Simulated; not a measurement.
Consider BaTiO3 (P4mm).

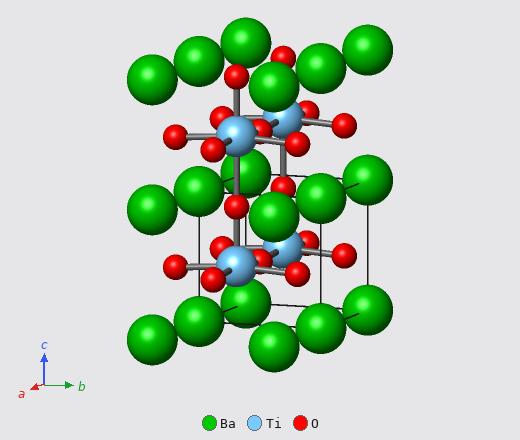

The structure (barium green, titanium blue, oxygen red). 2×1×2 cells are drawn. Some periodic images of atoms are drawn too.

Symmetry: P4mm, No. 99, tetragonal system. Conventional cell: a = 3.990 Å, b = 3.990 Å, c = 4.023 Å, α = 90.00°, β = 90.00°, γ = 90.00°. Nearest to Ba lie 12 O at 2.80 to 2.87 Å. Nearest to Ti lie 6 O at 1.84 to 2.18 Å. Nearest to O lie 2 Ti at 1.84 to 2.18 Å and 4 Ba at 2.82 Å. Nearest to O lie 2 Ti at 2.00 Å and 4 Ba at 2.80 to 2.87 Å. Farther neighbours and most contacts between anions are not listed.

```
Ba Ti O
1.0
     3.99048    0.00000    0.00000
     0.00000    3.99048    0.00000
     0.00000    0.00000    4.02303
Ba Ti O
1 1 3
Direct
  0.00000 0.00000 0.00000
  0.50000 0.50000 0.52200
  0.50000 0.50000 0.97900
  0.50000 0.00000 0.48800
  0.00000 0.50000 0.48800
```

The cell and positions come from the Crystallography Open Database and are kept as given unless a step says otherwise. Spin-orbit coupling is left out unless a run names it. PAW set soft_2, made with PBE.

Gaps computed with an electronic-structure code without a self-energy: LDA 1.77 eV, PBE 1.86 eV, PBE+SOC 1.86 eV, r2SCAN 2.22 eV, HSE06 3.29 eV and DDH-PBE0 3.24 eV. The mean ε∞ by PBE perturbation theory is 6.16.

Q: What gap should G0W0 on PBE give (4×4×4 mesh, 411 empty bands, screening to 200 eV, default PAW files)?

About 3.37 eV: on its mesh the run moves the gap from 1.86 eV by +1.52 eV. Among the scalar-relativistic levels given, HSE06 is nearest (−0.08 eV). One-shot corrections scale roughly with one over ε∞, here 0.16. Bands and cutoff are finite, so the gap is not at the basis limit. The miss can reach some tenths of an eV and take either sign; the mesh is an error of its own. The 4×4×4 mesh is coarse for this cell (its supercell is 16 Å along the shortest edge). The RPA ε∞ on it, from the PBE start, is 5.64 and 6.24; such meshes misread the long-range screening, most where the gap is narrow. The many-body steps are scalar-relativistic: spin-orbit coupling is not in them.

Measured cost of this study's runs, whether or not they are used above (BaTiO3, 5 atoms), all on 1 × NVIDIA H100 80GB HBM3 (shared by up to 6 runs) with 3 threads of AMD EPYC 7R13 (Zen 3), shared host:

| run | level | k-mesh | cutoff | empty bands | screening cutoff | frequencies | wall time |
| --- | --- | --- | --- | --- | --- | --- | --- |
| SCF and bands | PBE | 6×6×6 | 420 eV | – | – | – | 11 s |
| G0W0 | PBE | 4×4×4 | 420 eV | 411 | 200 eV | contour deformation | 36 s |
| SCF and bands | HSE06 | 4×4×4 | 420 eV | – | – | – | 29 s |
| SCF and bands | r2SCAN | 6×6×6 | 500 eV | – | – | – | 9.7 s |
| SCF and bands | PBE, spin-orbit | 6×6×6 | 420 eV | – | – | – | 18 s |
| dielectric response | PBE | 6×6×6 | 420 eV | – | – | – | 40 s |
| SCF and bands | LDA | 6×6×6 | 420 eV | – | – | – | 6.5 s |
| SCF and bands | dielectric-dependent PBE0 | 4×4×4 | 420 eV | – | – | – | 29 s |

[Paths, hosts, dates, memory and timing lines, banners, echoed tables and standing remarks are left out of the program output.]

[Logs are printed without paths, hosts, clocks, repeated set-up lines and the standing remarks that a program may print on its own settings, such as how far it seeks lower states.]

[Runs of the session that timed out or met a known fault of the program may be left out.]

[Cells called generated may have been cut or substituted from an entry of the Crystallography Open Database or the Materials Project.]

[Hosts, paths, dates, database ids (printed as entryN), source tags and the programs' standing remarks are cut or masked in the printed files.]
